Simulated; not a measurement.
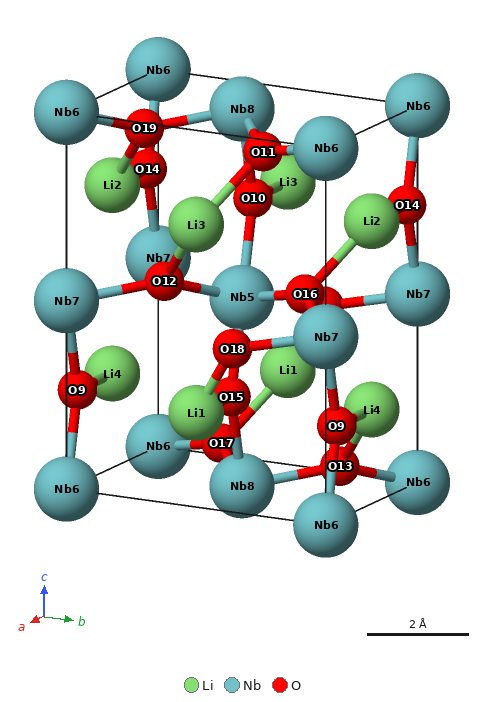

**Figure 1.** The input geometry (ball-and-stick view of the cell of the calculation, seen slightly off an axis; atoms are numbered from 1 in the order of the input).

Li$_{4}$Nb$_{4}$O$_{11}$ (charge +2): single-point calculation

The run: single-point calculation of Li$_{4}$Nb$_{4}$O$_{11}$ (defect cell, 19 atoms in the cell, total charge +2). Method and program: DFT PBE, scalar-relativistic, plane waves, PAW, PAW set soft_1, no spin polarisation.

The structure derives from an entry of the Crystallography Open Database. Figures and captions count atoms from 1; the log counts them from 0 in places.

## What the program printed
```
Engine: dft, x86_64-unknown-linux-gnu
Pseudopotentials: kind: paw
Pseudopotential: Li, paw, valence charge 3, recommended cutoff 420 eV (normal), [file]
Pseudopotential: Nb, paw, valence charge 13, recommended cutoff 420 eV (normal), [file]
Pseudopotential: O, paw, valence charge 6, recommended cutoff 420 eV (normal), [file]
Functional definition: PBE
  parameter kappa = 0.804
  parameter beta = 0.06672455060314922
  exchange = pbe_x(kappa = kappa, mu = beta*pi^2/3)
  correlation = pbe_c(beta = beta)
Crystal: 19 atoms, lattice volume = 217.285 Å³
Basis set: ecut = 420 eV, 4263 PW (Γ), exchange–correlation on 72×80×108 points (8 copies of the dense FFT grid, shifted against one another)
Bands: 83, of which v1, the nominal top of the filled ones, is band 64 counted from 1 (63 counted from 0)
Symmetry: 1 space group operations
Space group: P1 (ITA 1), of the structure as read, at distance tolerance 6.0e-5 Å
k-points: 36 of 64 (time reversal used)
Non-local potential: Li, projectors of the file, l = 0: 3, l = 1: 2, l = 2: 1
Non-local potential: Nb, projectors of the file, l = 0: 3, l = 1: 2, l = 2: 2, l = 3: 1
Non-local potential: O, projectors of the file, l = 0: 2, l = 1: 2, l = 2: 1
PAW form: soft (Blöchl's): semilocal exchange-correlation on the pseudo side does not see the compensation charge
PAW one-centre angular grid: Li, 110 points (default); XC on 96 Gauss nodes
PAW one-centre angular grid: Nb, 590 points (default); XC on 64 Gauss nodes
PAW one-centre angular grid: O, 110 points (default); XC on 64 Gauss nodes
Initial density: superposition of atomic densities (chi_scale 0.1, normalization cell, long waves kept (reshape's long-wave potential 0.24 eV rms))
Initial wavefunctions: pseudopotential atomic-orbital guess
Functional: x = pbe(κ = 0.804, μ = 0.2195149727645171), c = pbe(β = 0.06672455060314922)
SCF iter   1: F=—  HF=-25308.744440 eV  |F-HF|=—  |Δ(HF+E_count)|=         —  Δρ=1.12e-1  dr2=3.07e1  ethr=3.10e-3  ⟨swp⟩=5.9  Hψ=10907  notcnv=0  defer=53
preconditioner: auto → Resta (q_TF=auto, 2.498 Å⁻¹)  ε∞=5.3  [insulator: Δε(μ)=2.911 eV  Ē_g=11.421 eV  σ=0.050 eV  W_gap=1.00  n_scr=54 (ndim 8)  ℏωp=23.6 eV  f_vac=0.000  D(μ)=0.00/eV (n_scr^D=0)  ε∞_Penn≈5.3]
SCF iter   2: F=—  HF=-25303.822588 eV  |F-HF|=—  |Δ(HF+E_count)|=    4.92e0  Δρ=4.68e-2  dr2=6.05e0  ethr=3.10e-3  ⟨swp⟩=2.2  Hψ=5245  notcnv=0  defer=443
SCF iter   3: F=—  HF=-25302.888554 eV  |F-HF|=—  |Δ(HF+E_count)|=   9.34e-1  Δρ=1.16e-2  dr2=2.83e-1  ethr=3.10e-3  ⟨swp⟩=2.1  Hψ=3977  notcnv=0  defer=443
SCF iter   4: F=—  HF=-25302.878091 eV  |F-HF|=—  |Δ(HF+E_count)|=   1.05e-2  Δρ=2.20e-3  dr2=1.73e-2  ethr=2.21e-4  ⟨swp⟩=3.4  Hψ=5986  notcnv=0  defer=442
SCF iter   5: F=—  HF=-25302.882293 eV  |F-HF|=—  |Δ(HF+E_count)|=   4.20e-3  Δρ=8.28e-4  dr2=2.28e-3  ethr=1.35e-5  ⟨swp⟩=2.0  Hψ=3684  notcnv=0  defer=442
SCF iter   6: F=—  HF=-25302.882920 eV  |F-HF|=—  |Δ(HF+E_count)|=   6.27e-4  Δρ=2.03e-4  dr2=1.45e-4  ethr=1.78e-6  ⟨swp⟩=2.0  Hψ=4492  notcnv=0  defer=442
SCF iter   7: F=—  HF=-25302.882996 eV  |F-HF|=—  |Δ(HF+E_count)|=   7.66e-5  Δρ=6.23e-5  dr2=1.15e-5  ethr=1.13e-7  ⟨swp⟩=2.0  Hψ=4705  notcnv=0  defer=442
SCF iter   8: F=—  HF=-25302.883239 eV  |F-HF|=—  |Δ(HF+E_count)|=   2.43e-4  Δρ=2.01e-5  dr2=9.26e-7  ethr=8.96e-9  ⟨swp⟩=2.0  Hψ=4871  notcnv=0  defer=442
SCF iter   9: F=-25302.883240 eV  HF=-25302.883240 eV  |F-HF|=1.33e-9  |Δ(HF+E_count)|=   5.58e-7  Δρ=5.82e-6  dr2=7.27e-8  ethr=7.81e-11  ⟨swp⟩=15.8  Hψ=21760  notcnv=0
SCF 1 converged in 9 iterations: F = -25302.883240 eV  dr2 = 7.27e-8
  greatest PAW one-centre occupation: 1.000 electrons in one spin orbital (limit 2), on the Li atom at site 0 (counted from 0), in its partial waves of l = 0
```

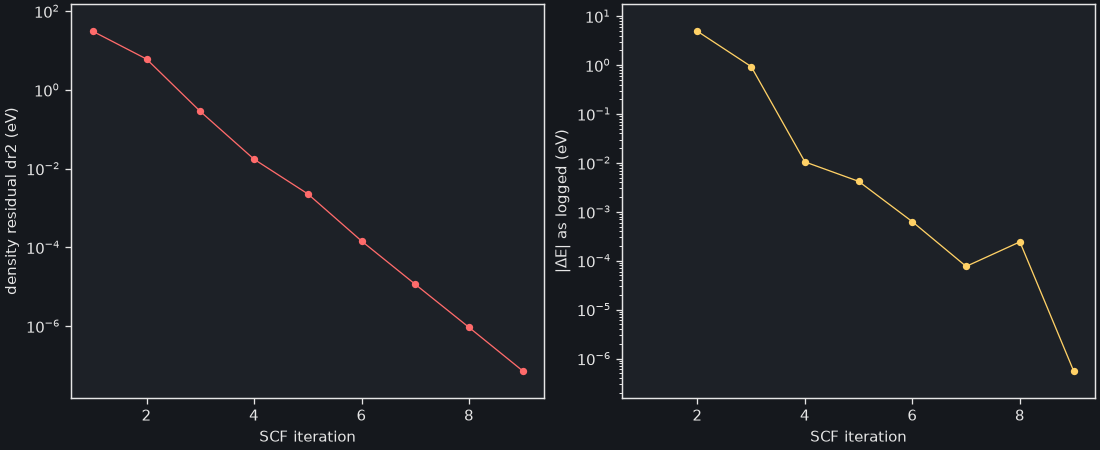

**Figure 2.** Convergence of the self-consistent field: density residual dr2 and size of the energy change against the SCF iteration. The residual falls at every step.

```
SCF converged after 9 iterations
Free energy (F): -25302.883240 eV
Harris-Foulkes:  -25302.883240 eV  (|F-HF|=1.33e-9)
Internal energy: -25302.883240 eV  (E = F + TS)
E sigma→0 (E₀):  -25302.883240 eV
Fermi energy:    7.659898 eV
--- Per-component energies (eV) ---
  E_band       = -1124.859958
  E_kinetic    = 3364.274497
  E_local      = -8528.797706  (includes V_loc(G=0)·N_el)
  E_nonlocal   = 848.411168
  E_hartree    = 3008.230892
  E_xc         = -1466.587770
  E_vxc        = -1826.971199  (∫ρ·V_xc dr)
  E_paw        = -14199.873283  (= ΣΔE_a)
  E_vpaw       = -998.250046  (= ΣTr[D̂ρ^β])
  E_aug_tail   = 0.009352  (compensation charges beyond the density's cutoff)
  E_ewald      = -8328.550389
  E_smearing   = -0.000000  (= −TS)
  E_closure    = 0.000000  (closes the sum)
  E_deformation_potential = 33.321082  (in the stress; not in F)
  Σ components = -25302.883240   (vs F -25302.883240, Δ=0.00e0)
--- Forces (eV/Å), atoms counted from 1 ---
  atom   1  Li    -0.64943435    -2.18907700    -0.71931681
  atom   2  Li     0.16038277     0.63449357     0.56859546
  atom   3  Li    -0.10073886     0.41733658     0.10253161
  atom   4  Li     0.63564057    -1.26751136    -0.43800920
  atom   5  Nb     3.46674672     3.15198983    -2.05696941
  atom   6  Nb    -0.28350177     0.06836406     0.16524076
  atom   7  Nb    -2.44885909    -1.72221587     3.23170228
  atom   8  Nb     0.21858676    -0.21939769    -0.13765005
  atom   9  O      0.65746744     1.64398822     0.00798031
  atom  10  O     -0.07188586    -2.51391772    -1.36904798
  atom  11  O     -0.20297189     0.04522850    -0.02958775
  atom  12  O     -2.17697467    -0.59020156    -0.18620345
  atom  13  O      0.09173552     0.16748164     0.16703059
  atom  14  O      0.40597369    -1.71911980    -1.71620499
  atom  15  O     -1.47493684     1.73864335     1.97463449
  atom  16  O     -3.43852346    -0.11085230     0.46702506
  atom  17  O      0.22791536     0.17681485     0.21315989
  atom  18  O      5.01247752     2.13710469    -0.09746163
  atom  19  O     -0.02904755     0.15076596    -0.14744878
  max |Σ_I F_I| component: 8.21e-5 eV/Å
--- Stress (GPa, compression-positive) ---
        3.162016      -0.772041      -0.927154
       -0.772058       3.735331       0.507560
       -0.927156       0.507573       2.272626
  P = ⅓ Tr σ = 3.0567 GPa (30.567 kbar)
--- Band table (eV; the first three rows and the last of 36) ---
  k-point 0: bands = ["-48.6885", "-48.1783", "-47.1534", "-47.0930", "-36.7051", "-35.5572", "-35.3791", "-34.8521", "-24.8809", "-24.7093", "-24.6142", "-24.4750", "-24.2756", "-24.1726", "-23.3881", "-23.3032", "-23.2961", "-23.2823", "-23.1313", "-23.1039", "-10.4595", "-9.9790", "-9.9094", "-9.6192", "-9.1987", "-8.9151", "-8.8247", "-8.6553", "-8.4700", "-7.8556", "-7.8242", "2.0073", "2.1661", "2.2202", "2.3913", "2.5138", "2.6312", "2.8057", "2.9030", "3.2051", "3.6531", "4.0098", "4.2739", "4.3568", "4.5850", "4.8764", "4.9756", "5.0785", "5.1823", "5.2800", "5.6456", "5.7449", "5.8926", "6.0278", "6.0662", "6.1559", "6.4025", "6.5019", "6.5918", "6.6692", "6.9184", "7.1949", "7.2205", "7.3198", "7.9368", "9.0413", "9.2755", "9.3537", "9.6891", "9.7819", "10.1489", "10.4255", "10.8850", "11.4492", "11.6875", "11.9379", "12.0283", "12.7865", "12.8748", "13.8059", "14.6370", "14.7274", "14.9738"]
  k-point 1: bands = ["-48.6885", "-48.1783", "-47.1534", "-47.0930", "-36.7051", "-35.5572", "-35.3791", "-34.8521", "-24.8808", "-24.7092", "-24.6117", "-24.4750", "-24.2755", "-24.1686", "-23.3919", "-23.3064", "-23.2967", "-23.2838", "-23.1313", "-23.1040", "-10.4464", "-9.9674", "-9.7899", "-9.4754", "-9.2096", "-8.9793", "-8.9158", "-8.6742", "-8.6396", "-7.8555", "-7.8250", "2.1957", "2.3366", "2.4078", "2.4734", "2.6558", "2.7060", "2.9129", "2.9661", "3.2071", "3.6737", "3.7602", "3.9968", "4.2669", "4.3968", "4.5678", "4.8792", "5.0706", "5.2581", "5.3282", "5.5019", "5.6423", "5.8389", "6.0113", "6.0740", "6.1858", "6.4203", "6.4584", "6.5275", "6.6148", "6.8887", "7.2011", "7.2502", "7.3258", "7.9413", "9.0830", "9.4669", "9.5530", "9.8022", "9.8918", "10.1627", "10.5650", "10.8996", "11.3513", "11.5917", "11.8565", "12.1380", "12.7408", "12.8797", "13.9669", "14.7070", "14.7353", "14.8552"]
  k-point 2: bands = ["-48.6885", "-48.1783", "-47.1534", "-47.0930", "-36.7051", "-35.5572", "-35.3791", "-34.8521", "-24.8808", "-24.7091", "-24.6091", "-24.4750", "-24.2755", "-24.1647", "-23.3957", "-23.3103", "-23.2971", "-23.2848", "-23.1313", "-23.1040", "-10.4356", "-9.9645", "-9.5014", "-9.3964", "-9.1782", "-9.1072", "-9.0027", "-8.9161", "-8.6608", "-7.8553", "-7.8257", "2.2047", "2.4085", "2.5607", "2.6855", "3.0147", "3.0996", "3.1431", "3.2158", "3.3235", "3.4219", "3.5209", "3.6725", "3.8422", "4.0121", "4.3674", "4.7612", "4.9340", "5.1722", "5.4318", "5.5205", "5.5686", "5.8082", "5.9680", "6.0273", "6.0858", "6.4089", "6.4978", "6.6134", "6.6510", "6.8497", "7.2007", "7.2601", "7.3520", "7.9369", "9.0934", "9.5656", "9.7874", "10.0709", "10.0962", "10.1429", "10.7469", "10.8795", "11.0270", "11.4873", "11.7140", "12.2500", "12.6998", "12.8958", "14.2375", "14.7012", "14.7487", "15.1092"]
  k-point 35: bands = ["-48.6885", "-48.1783", "-47.1531", "-47.0933", "-36.7052", "-35.5572", "-35.3791", "-34.8521", "-24.8830", "-24.7128", "-24.6097", "-24.4741", "-24.2740", "-24.1648", "-23.3957", "-23.3124", "-23.3041", "-23.2926", "-23.1183", "-23.1040", "-10.2484", "-9.9260", "-9.4108", "-9.3617", "-9.1987", "-9.1154", "-8.9544", "-8.9075", "-8.8698", "-7.9636", "-7.9370", "2.1929", "2.3973", "2.7626", "2.8069", "2.8894", "3.0132", "3.3066", "3.4725", "3.4886", "3.5423", "3.6562", "3.7541", "3.8975", "4.0507", "4.8475", "4.8946", "4.9909", "5.0432", "5.2697", "5.3794", "5.6142", "5.7121", "5.8268", "5.8833", "5.9904", "6.1047", "6.2052", "6.3236", "6.6006", "6.6374", "6.6947", "6.7634", "6.8632", "8.1372", "9.0519", "9.7944", "9.8405", "10.0151", "10.2953", "10.7387", "10.7907", "10.9407", "11.5079", "11.5738", "12.0427", "12.3742", "12.3867", "12.9251", "13.7995", "14.7681", "15.0548", "15.2208"]
```

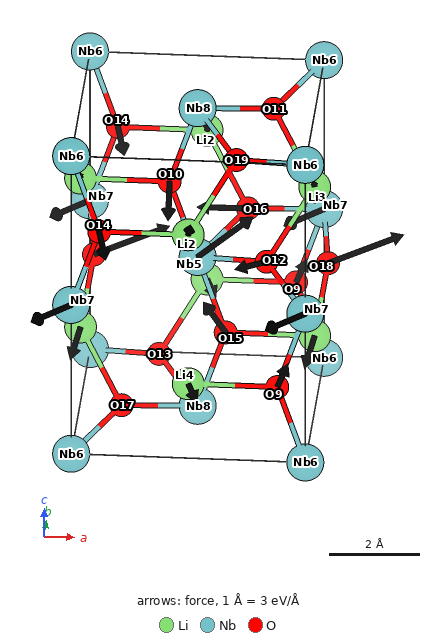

**Figure 3.** Forces on the atoms as black arrows (ball-and-stick view of the cell of the calculation, seen at an oblique angle; atoms are numbered from 1 in the order of the input); the smallest are left out. The largest act on O18 (5.45 eV/Å); Nb5 (5.12 eV/Å); Nb7 (4.41 eV/Å); O16 (3.47 eV/Å), among others. The geometry is not a stationary point of this energy.

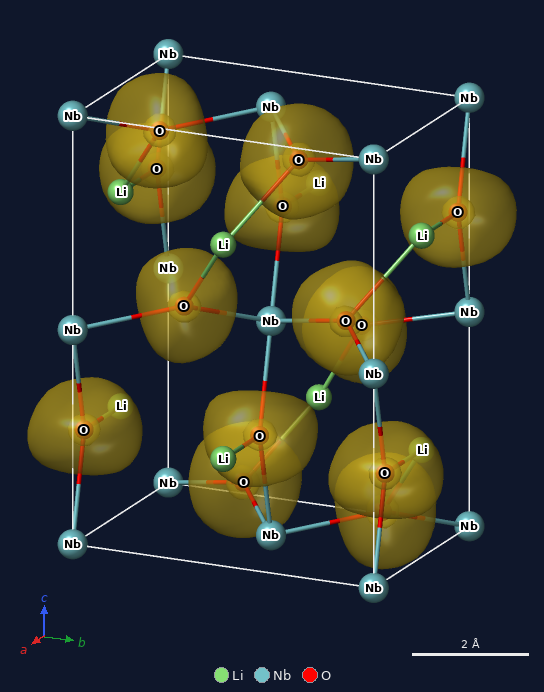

**Figure 4.** Isosurface of the ELF at 0.6 (yellow), seen slightly off an axis. Core shells and regions of very low density are left out. Sticks mark near contacts. The outline is the calculation cell. Values along the shortest contacts: Li–O (1.64 Å): the ELF is about 0.65 at the midpoint. Nb–O (1.93 Å): the ELF peaks at about 0.80 in the valence shell of O, 0.6 Å from its nucleus, and drops to about 0.30 between the two atoms. In a PAW calculation such maps are meaningful between the atoms, not at the nuclei.

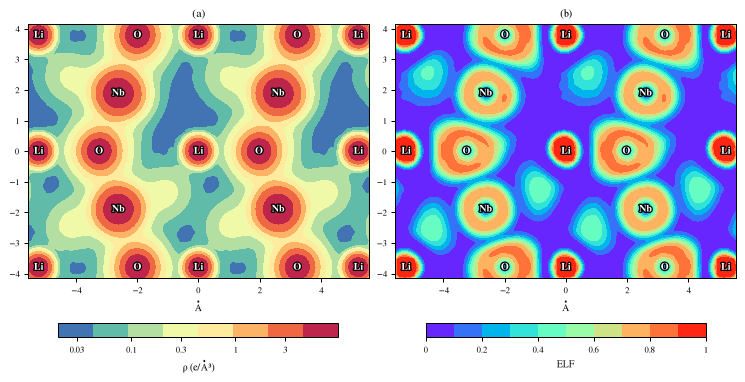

**Figure 5.** (a) valence charge density (pseudo); (b) electron localisation function on the (010) plane of the calculation cell. The section cuts through Li, Nb and O sites. Nb–O (2.00 Å): the density is about 0.88 e/Å³ at the midpoint; the ELF peaks at about 0.80 in the valence shell of O, 0.6 Å from its nucleus, and drops to about 0.25 between the two atoms. Away from the nuclei the density in this plane falls to 0.02 e/Å³ at its lowest. The strong features right at Li and Nb lie inside the PAW spheres (semicore, d or f shells) and say nothing about bonding.

This output came from the following input.

## The input
```yaml
crystal:
  lattice:
    - [5.2231019317, 0.0, 0.0]
    - [0.0, 3.0155593063, -4.5984613597]
    - [0.0, 6.0311186126, 4.5984613597]
  atoms:
    - { symbol: Li, position: [0.0, 0.5, 0.25] }
    - { symbol: Li, position: [0.5, 0.0, 0.75] }
    - { symbol: Li, position: [0.0, 0.5, 0.75] }
    - { symbol: Li, position: [0.5, 0.0, 0.25] }
    - { symbol: Nb, position: [0.5, 0.5, 0.5] }
    - { symbol: Nb, position: [0.0, 0.0, 0.0] }
    - { symbol: Nb, position: [0.0, 0.0, 0.5] }
    - { symbol: Nb, position: [0.5, 0.5, 0.0] }
    - { symbol: O, position: [0.8803293659, 0.0, 0.25] }
    - { symbol: O, position: [0.3803293659, 0.5, 0.75] }
    - { symbol: O, position: [0.809835317, 0.690164683, 0.940164683] }
    - { symbol: O, position: [0.809835317, 0.309835317, 0.559835317] }
    - { symbol: O, position: [0.309835317, 0.809835317, 0.059835317] }
    - { symbol: O, position: [0.1196706341, 0.0, 0.75] }
    - { symbol: O, position: [0.6196706341, 0.5, 0.25] }
    - { symbol: O, position: [0.690164683, 0.809835317, 0.559835317] }
    - { symbol: O, position: [0.190164683, 0.309835317, 0.059835317] }
    - { symbol: O, position: [0.0445202246, 0.6558828377, 0.440164683] }
    - { symbol: O, position: [0.690164683, 0.190164683, 0.940164683] }
total_charge: 2
basis:
  ecutwfc: 420
kpoints:
  mp_grid: { grid: [4, 4, 4] }
hamiltonian:
  xc: pbe
  pseudopotentials: { kind: paw, paw: { folder: soft_1 } }
scf:
  occupations: { method: gaussian, width: 0.05 }
output:
  forces: true
  stress: true
  eigenvalues: true
  write_density: true
  write_potential: true
  elf: true
  volumetric_format: npy
```

Run as:
```bash
dft run input.yaml --threads 4 --pin off --max-ram 8192MiB --backend cpu --events-out ev --progress --plain --runs-dir out
```

## Key numbers

- outcome: converged
- electrons treated: 128
- free energy: −25302.8832 eV
- Fermi energy: 7.660 eV
- gap on the k-point mesh: 0.55 eV
- pressure: 3.06 GPa
- largest force (length of the vector): 5.450 eV/Å
- hardware: 4 threads of Intel Xeon (Sapphire Rapids), 32 GiB of memory available, shared host
- wall time: 11 s (CPU time 41 s)
- peak memory: 0.98 GiB
